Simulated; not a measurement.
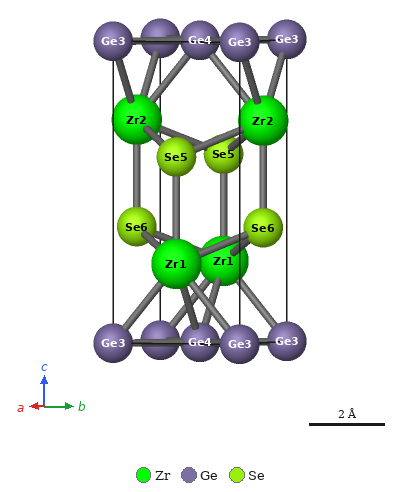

*The structure as given in the input (ball-and-stick view of the cell of the calculation, seen at an oblique angle; atoms are numbered from 1 in the order of the input).*

# Single-point calculation, with input and output: ZrGeSe

ZrGeSe (P4/nmm, 6 atoms in the cell), computed with DFT, PBE, plane waves, PAW, no spin polarisation.

The structure derives from an entry of the Crystallography Open Database. Figures and captions count atoms from 1; the log counts them from 0 in places.

**The input**
```yaml
crystal:
  lattice:
    - [3.6210792362, 0.0, 0.0]
    - [0.0, 3.6210792362, 0.0]
    - [0.0, 0.0, 8.1029964834]
  atoms:
    - { symbol: Zr, position: [0.0, 0.5, 0.2644451885] }
    - { symbol: Zr, position: [0.5, 0.0, 0.7355548115] }
    - { symbol: Ge, position: [0.0, 0.0, 0.0] }
    - { symbol: Ge, position: [0.5, 0.5, 0.0] }
    - { symbol: Se, position: [0.0, 0.5, 0.6185856128] }
    - { symbol: Se, position: [0.5, 0.0, 0.3814143872] }
basis:
  ecutwfc: 420
kpoints:
  mp_grid: { grid: [12, 12, 5] }
hamiltonian:
  xc: pbe
scf:
  occupations: { method: gaussian, width: 0.1 }
output:
  forces: true
  eigenvalues: true
  stress: true
```

Run as:
```bash
dft run input.yaml --threads 1 --pin off --max-ram 2560MiB --backend cpu --events-out ev --progress --plain --runs-dir out
```

**What the program printed**
```
Engine: dft, aarch64-unknown-linux-gnu
Pseudopotentials: kind: paw
Pseudopotential: Zr, paw, valence charge 12, recommended cutoff 420 eV (normal), Zr.paw
Pseudopotential: Ge, paw, valence charge 14, recommended cutoff 420 eV (normal), Ge.paw
Pseudopotential: Se, paw, valence charge 16, recommended cutoff 420 eV (normal), Se.paw
Functional definition: PBE
  parameter kappa = 0.804
  parameter beta = 0.06672455060314922
  exchange = pbe_x(kappa = kappa, mu = beta*pi^2/3)
  correlation = pbe_c(beta = beta)
Crystal: 6 atoms, lattice volume = 106.248 Å³
Basis set: ecut = 420 eV, 2051 PW (Γ), exchange–correlation on 50×50×120 points (8 copies of the dense FFT grid, shifted against one another)
Bands: 51, of which v1, the nominal top of the filled ones, is band 42 counted from 1 (41 counted from 0)
Symmetry: 16 space group operations
Space group: P4/nmm (ITA 129), of the structure as read, at distance tolerance 4.7e-5 Å
k-points: 84 of 720
Non-local potential: Zr, projectors of the file, l = 0: 3, l = 1: 2, l = 2: 2, l = 3: 2
Non-local potential: Ge, projectors of the file, l = 0: 2, l = 1: 2, l = 2: 3, l = 3: 1
Non-local potential: Se, projectors of the file, l = 0: 2, l = 1: 2, l = 2: 3, l = 3: 1
PAW form: soft (Blöchl's): semilocal exchange-correlation on the pseudo side does not see the compensation charge
PAW one-centre angular grid: Zr, 590 points (default); XC on 64 Gauss nodes
PAW one-centre angular grid: Ge, 590 points (default); XC on 64 Gauss nodes
PAW one-centre angular grid: Se, 590 points (default); XC on 64 Gauss nodes
Initial density: superposition of atomic densities (neutral atoms: chi_scale 0, normalization atom), corrected by the library's trained network
Initial wavefunctions: pseudopotential atomic-orbital guess
Functional: x = pbe(κ = 0.804, μ = 0.2195149727645171), c = pbe(β = 0.06672455060314922)
SCF iter   1: F=—  HF=-27901.729202 eV  |F-HF|=—  |Δ(HF+E_count)|=         —  Δρ=4.32e-3  dr2=3.15e-2  ethr=1.77e-3  ⟨swp⟩=6.2  Hψ=16407  notcnv=0
preconditioner: auto → Kerker (q_TF=auto, 2.624 Å⁻¹)  [metal: Δε(μ)=0.051 eV  Ē_g=18.895 eV  σ=0.100 eV  W_gap=0.28  n_scr=38 (ndim 8)  ℏωp=27.9 eV  f_vac=0.000  D(μ)=1.02/eV (n_scr^D=2)]
SCF iter   2: F=—  HF=-27901.729687 eV  |F-HF|=—  |Δ(HF+E_count)|=   4.85e-4  Δρ=2.33e-3  dr2=9.94e-3  ethr=3.75e-5  ⟨swp⟩=1.0  Hψ=4963  notcnv=0
SCF iter   3: F=—  HF=-27901.730983 eV  |F-HF|=—  |Δ(HF+E_count)|=   1.30e-3  Δρ=5.11e-4  dr2=1.26e-3  ethr=1.18e-5  ⟨swp⟩=2.0  Hψ=4667  notcnv=0
SCF iter   4: F=—  HF=-27901.730917 eV  |F-HF|=—  |Δ(HF+E_count)|=   6.62e-5  Δρ=2.20e-4  dr2=2.05e-4  ethr=1.50e-6  ⟨swp⟩=2.0  Hψ=6119  notcnv=0
SCF iter   5: F=—  HF=-27901.730853 eV  |F-HF|=—  |Δ(HF+E_count)|=   6.40e-5  Δρ=1.45e-4  dr2=5.41e-5  ethr=2.44e-7  ⟨swp⟩=2.0  Hψ=5960  notcnv=0
SCF iter   6: F=—  HF=-27901.730854 eV  |F-HF|=—  |Δ(HF+E_count)|=   1.19e-6  Δρ=3.31e-5  dr2=1.35e-6  ethr=6.44e-8  ⟨swp⟩=2.0  Hψ=4923  notcnv=0
SCF iter   7: F=-27901.730854 eV  HF=-27901.730854 eV  |F-HF|=1.09e-8  |Δ(HF+E_count)|=   3.92e-7  Δρ=8.54e-6  dr2=8.53e-8  ethr=1.19e-10  ⟨swp⟩=7.1  Hψ=17746  notcnv=0
SCF 1 converged in 7 iterations: F = -27901.730854 eV  dr2 = 8.53e-8
  greatest PAW one-centre occupation: 1.000 electrons in one spin orbital (limit 2), on the Se atom at site 5 (counted from 0), in its partial waves of l = 2
SCF converged after 7 iterations
Free energy (F): -27901.730854 eV
Harris-Foulkes:  -27901.730854 eV  (|F-HF|=1.09e-8)
Internal energy: -27901.725781 eV  (E = F + TS)
E sigma→0 (E₀):  -27901.728317 eV
Entropy (-TS):   -0.005074 eV (-0.846 meV/atom)
Fermi energy:    15.375333 eV
--- Per-component energies (eV) ---
  E_band       = -866.427541
  E_kinetic    = 1143.527588
  E_local      = -9310.767859  (includes V_loc(G=0)·N_el)
  E_nonlocal   = -195.358540
  E_hartree    = 4282.512839
  E_xc         = -692.761341
  E_vxc        = -721.028928  (∫ρ·V_xc dr)
  E_paw        = -13770.096715  (= ΣΔE_a)
  E_vpaw       = -347.830109  (= ΣTr[D̂ρ^β])
  E_aug_tail   = -0.000520  (compensation charges beyond the density's cutoff)
  E_ewald      = -9358.781233
  E_smearing   = -0.005074  (= −TS)
  E_closure    = -0.000000  (closes the sum)
  Σ components = -27901.730854   (vs F -27901.730854, Δ=0.00e0)
--- Forces (eV/Å), atoms counted from 1 ---
  atom   1  Zr     0.00000000     0.00000000    -0.00162291
  atom   2  Zr     0.00000000     0.00000000     0.00162291
  atom   3  Ge     0.00000000     0.00000000     0.00000000
  atom   4  Ge     0.00000000     0.00000000     0.00000000
  atom   5  Se     0.00000000     0.00000000     0.00456034
  atom   6  Se     0.00000000     0.00000000    -0.00456034
  max |Σ_I F_I| component: 8.67e-19 eV/Å
--- Stress (GPa, compression-positive) ---
       12.278830       0.000000       0.000000
        0.000000      12.278830       0.000000
        0.000000       0.000000      11.962276
  P = ⅓ Tr σ = 12.1733 GPa (121.733 kbar)
--- Band table (eV; the first three rows and the last of 84) ---
  k-point 0: bands = ["-34.1281", "-34.1281", "-33.1008", "-33.0977", "-33.0919", "-33.0902", "-33.0796", "-33.0796", "-33.0761", "-33.0761", "-33.0735", "-33.0730", "-12.2829", "-12.2275", "-12.1644", "-12.1644", "-12.1639", "-12.1639", "-9.5547", "-9.4217", "-9.2947", "-9.2576", "-9.2576", "-9.1661", "-9.1459", "-9.1459", "-9.0971", "-9.0458", "-0.0985", "1.6169", "2.8367", "9.4890", "10.1023", "11.3417", "11.3786", "11.3786", "12.5631", "12.5631", "12.9454", "13.6316", "13.6316", "14.5573", "15.1640", "15.5374", "16.5269", "16.6900", "16.7103", "16.7103", "18.5171", "19.4659", "19.4659"]
  k-point 1: bands = ["-34.1284", "-34.1278", "-33.1008", "-33.0977", "-33.0919", "-33.0902", "-33.0796", "-33.0796", "-33.0761", "-33.0761", "-33.0735", "-33.0730", "-12.2791", "-12.2315", "-12.1667", "-12.1667", "-12.1616", "-12.1616", "-9.5547", "-9.4218", "-9.2947", "-9.2576", "-9.2576", "-9.1661", "-9.1459", "-9.1459", "-9.0971", "-9.0458", "-0.0701", "1.5376", "2.8903", "9.1367", "10.7051", "11.3636", "11.3999", "11.3999", "12.5029", "12.5029", "12.8570", "13.6627", "13.6627", "14.0458", "15.3235", "15.6981", "16.5366", "16.6794", "16.8047", "16.8047", "18.3420", "19.2907", "19.2907"]
  k-point 2: bands = ["-34.1285", "-34.1277", "-33.1008", "-33.0977", "-33.0919", "-33.0902", "-33.0796", "-33.0796", "-33.0761", "-33.0761", "-33.0735", "-33.0730", "-12.2709", "-12.2398", "-12.1683", "-12.1683", "-12.1600", "-12.1600", "-9.5547", "-9.4220", "-9.2947", "-9.2576", "-9.2576", "-9.1661", "-9.1459", "-9.1459", "-9.0971", "-9.0458", "-0.0199", "1.4149", "2.9675", "8.8525", "11.4025", "11.4380", "11.4380", "11.7204", "12.4079", "12.4079", "12.7236", "12.9579", "13.7072", "13.7072", "15.5898", "16.0555", "16.5564", "16.6581", "16.9823", "16.9823", "17.8714", "18.9953", "18.9953"]
  k-point 83: bands = ["-34.1091", "-34.1091", "-33.0943", "-33.0943", "-33.0891", "-33.0891", "-33.0804", "-33.0804", "-33.0760", "-33.0760", "-33.0735", "-33.0735", "-12.3341", "-12.3341", "-12.3290", "-12.3290", "-12.2063", "-12.2063", "-9.4089", "-9.4089", "-9.2711", "-9.2711", "-9.2668", "-9.2668", "-9.1364", "-9.1364", "-9.0901", "-9.0901", "1.5472", "1.5472", "7.0639", "7.0639", "8.8607", "8.8607", "8.9634", "8.9634", "11.6543", "11.6543", "11.6546", "11.6546", "12.9898", "12.9898", "16.9112", "16.9112", "18.2776", "18.2776", "18.4609", "18.4609", "18.9834", "18.9834", "20.3141"]
```

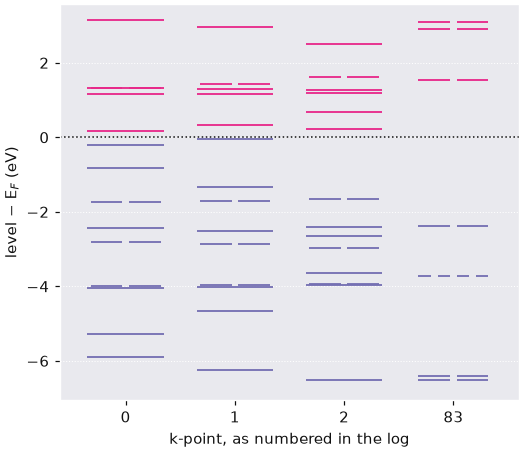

*Kohn–Sham levels near the Fermi level (dotted) at the few k-points that the log prints; levels within 0.02 eV of each other stand side by side.*

The system is metallic on the full mesh.

**Results in brief**

| quantity | value |
| --- | --- |
| outcome | converged |
| space group (tolerance 0.01 Å) | P4/nmm (129) |
| electrons treated | 84 |
| free energy | −27901.7309 eV |
| Fermi energy | 15.375 eV |
| gap on the k-point mesh | none (metallic) |
| pressure | 12.17 GPa |
| largest force (length of the vector) | 0.005 eV/Å |
| hardware | 1 thread of Arm Neoverse V1, 24 GiB of memory available, shared host |
| wall time | 31 s |
| peak memory | 0.6 GiB |

**Remarks**

Settings chosen away from the usual ones: kpoints.mp_grid.grid set to [12, 12, 5] (from [10, 10, 4]). The cell is under a pressure of 12.2 GPa at this level, so it is not at its equilibrium volume.
